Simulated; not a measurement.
# Band gap of ZrO2 (P4_2/nmc) from density functionals to GW, part 2 of 2

Wanted: a ladder of band gaps for ZrO2 (P4_2/nmc), from density functionals to G0W0.

Density functionals, hybrids and G0W0, plane waves, PAW. Known limits of the many-body steps: finite bands, screening cutoff and k mesh; no spin-orbit coupling in G0W0.

So far. Step 5 (HSE06+SOC on the 4×4×4 mesh): Over mesh and listed points the gap is 5.680 eV, from k = (0.200, 0.200, 0.000) to k = Γ. The least direct gap found is 5.767 eV, at k = Γ. On the 4×4×4 mesh alone the same run gives 5.682 eV, so that mesh misses an edge of HSE06+SOC: 5.682 − 5.680 = +0.002 eV. HSE06+SOC against HSE06: 5.680 − 5.681 = −0.001 eV. Mesh, set of files and cutoff are the same, but the valence top lies at another k point, so this need not be the shift of one pair of states.

In doubt: masses and optical values from hybrid runs of this build are listed as unsure (steps 7, 8), which bears on the screening that GW takes from such a start.

**7. G0W0@HSE06, 6×6×4 mesh, 398 empty bands, screening to 190 eV, hard PAW files**

This step: G0W0 on HSE06, plane waves, PAW.

Contents of input.yaml:

```yaml
crystal:
  lattice:
    - [3.5961, 0.0, 0.0]
    - [0.0, 3.5961, 0.0]
    - [0.0, 0.0, 5.177]
  atoms:
    - { symbol: Zr, position: [0.0, 0.0, 0.0] }
    - { symbol: Zr, position: [0.5, 0.5, 0.5] }
    - { symbol: O, position: [0.0, 0.5, 0.203] }
    - { symbol: O, position: [0.0, 0.5, 0.703] }
    - { symbol: O, position: [0.5, 0.0, 0.297] }
    - { symbol: O, position: [0.5, 0.0, 0.797] }
kpoints:
  mp_grid: { grid: [6, 6, 4] }
hamiltonian:
  xc: hse06
  pseudopotentials: { kind: paw, source: dft }
scf:
  occupations: { method: fixed }
gw:
  n_empty_bands: 398
  ecut_chi: 190.0
  qp_bands: [v2, c2]
  qp_kpoints: band_edges
  screening: { model: contour_deformation }
```

Command:

```bash
$ dft run input.yaml --threads 4 --pin off --max-ram 138240MiB --backend cuda --events-out ev --progress --plain --runs-dir out --devices 1 --max-vram 26GiB
```

Numbers of over 12 decimals in the logs are rounded to 6 here.

Output:

```text
GPUs: using 1 of 1 available (devices: 1).
[...]
GPU FFT provider: cuFFT
GPU libraries: cuBLAS 13.8.2, cuFFT 12.4.0, cuSOLVER 12.3.4
Crystal: 6 atoms, lattice volume = 66.949 Å³
Basis set: ecut = 930 eV, 4265 PW (Γ)
Bands: 30, of which v1, the nominal top of the filled ones, is band 24 counted from 1 (23 counted from 0)
Symmetry: 16 space group operations
[...]
k-points: 30 of 144
[...]
1    25     16.0167   -10.2307    -5.2546   -15.9501  0.8302    16.4830    16.4814  root
     1    26     16.5987   -10.7568    -4.9202   -16.1169  0.8241    17.0400    17.0386  root
[...]
29    23     10.1597   -26.2627     3.8387   -22.3632  0.7914    10.0989    10.0989  root
    29    24     10.1597   -26.2627     3.8387   -22.3632  0.7914    10.0989    10.0989  root
    29    25     17.1113   -10.9760    -5.5239   -16.9955  0.8160    17.6091    17.6069  root
    29    26     17.1113   -10.9760    -5.5239   -16.9955  0.8160    17.6091    17.6069  root
[key lines of the parts left out:]
Free energy (F): -10653.422299 eV
Fermi energy:    10.166975 eV
```

Wall time 3.6 min (1 × NVIDIA H100 80GB HBM3 (shared by 3 runs) with 4 threads of AMD EPYC 7R13 (Zen 3), shared host); peak memory 3.7 GiB.

This step gave:

```yaml
bands_summed: 422
rpa_eps_infinity_on_this_mesh_eigenvalues: 3.961, 4.297, 4.297
plane_waves_in_the_screening_matrix: 379
g0w0_gap_over_the_corrected_points: 6.202 eV
k_of_the_valence_top: -0.5, -0.5, -0.5
k_of_the_conduction_bottom: 0, 0, 0
starting_gap_on_the_mesh: 5.674 eV
z_at_the_valence_top: 0.7914
z_at_the_conduction_bottom: 0.8320
least_direct_g0w0_gap_over_the_corrected_points: 6.321 eV
```

Over 24 of 30 irreducible mesh points the G0W0 gap is 6.202 eV, from k = (-0.500, -0.500, -0.500) to k = Γ. The HSE06 gap of this run on the mesh is 5.674 eV. Other states bound it: the two that bound the G0W0 gap lie 5.681 eV apart in HSE06, so state for state the correction is 6.202 − 5.681 = +0.521 eV, while gap against gap it is 6.202 − 5.674 = +0.528 eV. G0W0@HSE06 against G0W0@PBE with 422 bands (a further run, in the table below): 6.202 − 5.592 = +0.610 eV. Mesh, set of files and cutoffs are the same, but the valence top lies at another k point, so this need not be the shift of one pair of states.

**8. G0W0@PBE0, 6×6×4 mesh, 398 empty bands, screening to 190 eV, hard PAW files**

This step: G0W0 on PBE0, plane waves, PAW.

input.yaml, as its differences from that of step 7:

```diff
@@ -15,3 +15,3 @@
 hamiltonian:
-  xc: hse06
+  xc: pbe0
   pseudopotentials: { kind: paw, source: dft }
```

Output:

```text
GPUs: using 1 of 1 available (devices: 1).
[...]
GPU FFT provider: cuFFT
GPU libraries: cuBLAS 13.8.2, cuFFT 12.4.0, cuSOLVER 12.3.4
Crystal: 6 atoms, lattice volume = 66.949 Å³
Basis set: ecut = 930 eV, 4265 PW (Γ)
Bands: 30, of which v1, the nominal top of the filled ones, is band 24 counted from 1 (23 counted from 0)
Symmetry: 16 space group operations
[...]
k-points: 30 of 144
[...]
1    25     16.3934   -10.2148    -5.1301   -15.5458  0.8390    16.5947    16.5944  root
     1    26     16.9812   -10.7391    -4.7952   -15.7031  0.8334    17.1502    17.1500  root
[...]
29    23      9.7812   -26.2746     3.7190   -22.7596  0.8012     9.9850     9.9853  root
    29    24      9.7812   -26.2746     3.7190   -22.7596  0.8012     9.9850     9.9853  root
    29    25     17.4997   -10.9599    -5.3833   -16.5781  0.8261    17.7351    17.7347  root
    29    26     17.4997   -10.9599    -5.3833   -16.5781  0.8261    17.7351    17.7347  root
[key lines of the parts left out:]
Free energy (F): -10653.238676 eV
Fermi energy:    9.783861 eV
```

Elapsed: 3.2 min, on 1 × NVIDIA H100 80GB HBM3 (shared by 3 runs) with 4 threads; peak memory 3.6 GiB.

Numbers from this step:

```
bands summed                                    : 422
RPA ε∞ on this mesh (eigenvalues)               : 3.762, 4.062, 4.062
plane waves in the screening matrix             : 379
G0W0 gap over the corrected points              : 6.426 eV
k of the valence top                            : -0.5, -0.5, -0.5
k of the conduction bottom                      : 0, 0, 0
starting gap on the mesh                        : 6.431 eV
Z at the valence top                            : 0.8012
Z at the conduction bottom                      : 0.8406
least direct G0W0 gap over the corrected points : 6.549 eV
```

Over 24 of 30 irreducible mesh points the G0W0 gap is 6.426 eV, from k = (-0.500, -0.500, -0.500) to k = Γ. The PBE0 gap of this run on the mesh is 6.431 eV. Other states bound it: the two that bound the G0W0 gap lie 6.434 eV apart in PBE0, so state for state the correction is 6.426 − 6.434 = −0.008 eV, while gap against gap it is 6.426 − 6.431 = −0.005 eV. G0W0@PBE0 against G0W0@HSE06 with 422 bands: 6.426 − 6.202 = +0.224 eV, with the same mesh, files and cutoffs, and both edges at the same k points.

**9. The ladder**

Each gap is the least one over the points named; times are wall times on shared hosts, not benchmarks. A G0W0 time includes the run's own self-consistent start. Runs with listed points see these and the mesh alone, so an edge that moves elsewhere is missed. Rows marked * are further runs, not shown as steps, whose inputs differ from the G0W0 step on the same start in the columns given; solver thresholds can differ too.

| level | mesh | files, cutoff | bands summed, screening | points | gap (eV) | valence top | conduction bottom | least direct gap (eV) | time |
| --- | --- | --- | --- | --- | --- | --- | --- | --- | --- |
| PBE | 6×6×4 | soft_1 PAW, 420 eV | - | mesh and path | 4.019 | (0.200, 0.200, 0.000) | Γ | 4.135 | 3.4 s |
| PBE+SOC | 6×6×4 | soft_1 PAW, 420 eV | - | mesh and listed points | 4.018 | (0.200, 0.200, 0.000) | Γ | 4.120 | 11 s |
| HSE06 | 4×4×4 | soft_1 PAW, 420 eV | - | mesh and listed points | 5.681 | (0.000, 0.000, 0.500) | Γ | 5.775 | 11 s |
| HSE06+SOC | 4×4×4 | soft_1 PAW, 420 eV | - | mesh and listed points | 5.680 | (0.200, 0.200, 0.000) | Γ | 5.767 | 38 s |
| G0W0@PBE* | 6×6×4 | hard PAW, 930 eV | 199, 110 eV | 25 of 30 irreducible mesh points | 5.457 | (-0.500, -0.500, -0.500) | Γ | 5.570 | 40 s |
| G0W0@PBE* | 6×6×4 | hard PAW, 930 eV | 422, 190 eV | 25 of 30 irreducible mesh points | 5.592 | (0.167, 0.167, 0.000) | Γ | 5.702 | 85 s |
| G0W0@PBE* | 6×6×4 | hard PAW, 930 eV | 698, 270 eV | 25 of 30 irreducible mesh points | 5.683 | (0.167, 0.167, 0.000) | Γ | 5.791 | 2.5 min |
| G0W0@PBE | 6×6×4 | hard PAW, 930 eV | 1150, 380 eV | 25 of 30 irreducible mesh points | 5.752 | (0.167, 0.167, 0.000) | Γ | 5.853 | 6.4 min |
| G0W0@PBE* | 8×8×6 | hard PAW, 930 eV | 199, 110 eV | 49 of 60 irreducible mesh points | 5.448 | (0.125, 0.250, 0.000) | Γ | 5.569 | 3.2 min |
| G0W0@HSE06 | 6×6×4 | hard PAW, 930 eV | 422, 190 eV | 24 of 30 irreducible mesh points | 6.202 | (-0.500, -0.500, -0.500) | Γ | 6.321 | 3.6 min |
| G0W0@PBE0 | 6×6×4 | hard PAW, 930 eV | 422, 190 eV | 24 of 30 irreducible mesh points | 6.426 | (-0.500, -0.500, -0.500) | Γ | 6.549 | 3.2 min |

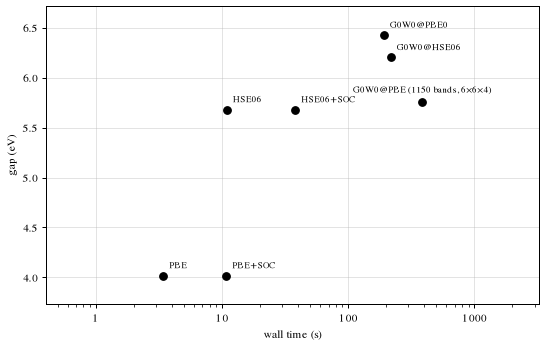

Gap against wall time for the runs shown as steps.

**10. Results**

| Quantity | Value |
| --- | --- |
| PBE, over mesh and path | 4.019 eV |
| PBE+SOC, over mesh and listed points | 4.018 eV |
| HSE06, over mesh and listed points | 5.681 eV |
| HSE06+SOC, over mesh and listed points | 5.680 eV |
| G0W0@PBE (1150 bands, 6×6×4), over 25 of 30 irreducible mesh points | 5.752 eV |
| G0W0@HSE06, over 24 of 30 irreducible mesh points | 6.202 eV |
| G0W0@PBE0, over 24 of 30 irreducible mesh points | 6.426 eV |
| known limits | finite bands, screening cutoff and k mesh; no spin-orbit coupling in G0W0 |

**Reading.** The rows run from 4.018 eV (PBE+SOC) to 6.426 eV (G0W0@PBE0). They differ in mesh, files, plane-wave cutoff, bands and screening cutoff of G0W0 and the points over which the gap was sought as well as in level, so only pairs that share these are like for like. PBE+SOC against PBE: 4.018 − 4.019 = −0.001 eV, with the same mesh, set of files (read in its fully relativistic form for the spin-orbit run) and cutoff, and both edges at the same k points. The spin-orbit run sees mesh and listed points alone, so its gap is an upper bound: the coupling can move an edge off these points, and the change over the zone, its sign included where it is small, is not known. G0W0@PBE0 against G0W0@HSE06 with 422 bands: 6.426 − 6.202 = +0.224 eV, with the same mesh, files and cutoffs, and both edges at the same k points. G0W0@PBE (1150 bands, 6×6×4) moves the gap of its own start on the mesh by 5.752 − 4.027 = +1.725 eV, between the same two levels. Over mesh and path, PBE puts the valence top at k = (0.200, 0.200, 0.000), where no G0W0 correction was computed. The G0W0 gap over the whole zone is therefore not known from this run; at its settings it can only be equal to or under the 5.752 eV found, and no correction is carried over from another point. For the start itself the gap is 4.019 eV over mesh and path and 4.027 eV on the mesh of the G0W0 run, in runs that differ in files (soft_1 PAW and hard PAW) and plane-wave cutoff (420 eV and 930 eV). G0W0@HSE06 moves the gap of its own start on the mesh by 6.202 − 5.674 = +0.528 eV, with other states at the edges (they lie 5.681 eV apart at the start). Both edges that HSE06 shows over mesh and listed points lie at k points where levels were corrected. G0W0 has the valence top at another k point than that. Levels at other points were not corrected, so a lower G0W0 gap elsewhere in the zone is not ruled out. G0W0@PBE0 moves the gap of its own start on the mesh by 6.426 − 6.431 = −0.005 eV, with other states at the edges (they lie 6.434 eV apart at the start). No PBE0 run over points off the mesh is shown, so for G0W0@PBE0 the gap over the whole zone is not known. What spin-orbit coupling does to the G0W0 levels was not computed, so no sum with the G0W0 gap is formed. For G0W0@PBE: from 199 bands and 110 eV to 1150 bands and 380 eV the gap moves by 5.752 − 5.457 = +0.295 eV (rung by rung 5.457, 5.592, 5.683, 5.752 eV); bands and screening cutoff rise together, so their parts are not told apart. The states that bound the gap change along the series, so no limit is drawn and it is not known. The other G0W0 rows are shown at one basis each (422 bands), so their distance from the limit is not known here. With the 8×8×6 mesh in place of the 6×6×4 mesh and all else as in the G0W0@PBE row with 199 bands, the gap differs by 5.448 − 5.457 = −0.009 eV, and that of the start by 4.019 − 4.027 = −0.008 eV; an edge lies at another k point, so this need not be the shift of one pair of states. The G0W0 runs are scalar-relativistic. G0W0 is shown with one set of atomic data (hard PAW), so the error from the files is not known here.

[Paths, hosts, dates, memory and timing lines, banners, echoed tables and standing remarks are left out of the program output.]

[Logs are printed without paths, hosts, clocks, repeated set-up lines and the standing remarks that a program may print on its own settings, such as how far it seeks lower states.]

[Runs of the session that timed out or met a known fault of the program may be left out.]

[Cells called generated may have been cut or substituted from an entry of the Crystallography Open Database or the Materials Project.]

[Hosts, paths, dates, database ids (printed as entryN), source tags and the programs' standing remarks are cut or masked in the printed files.]

[Where an RPA ε∞ is given, it is that of the G0W0 mesh and is not shown converged in it. Names of k-points follow the symmetry that the program found, which can be lower than the space group named. Band edges on a path are those of the sampled points; other points can move an edge, and change direct to indirect where valleys lie close.]

[Hybrid gaps are those of their k-mesh and are not shown converged in it.]
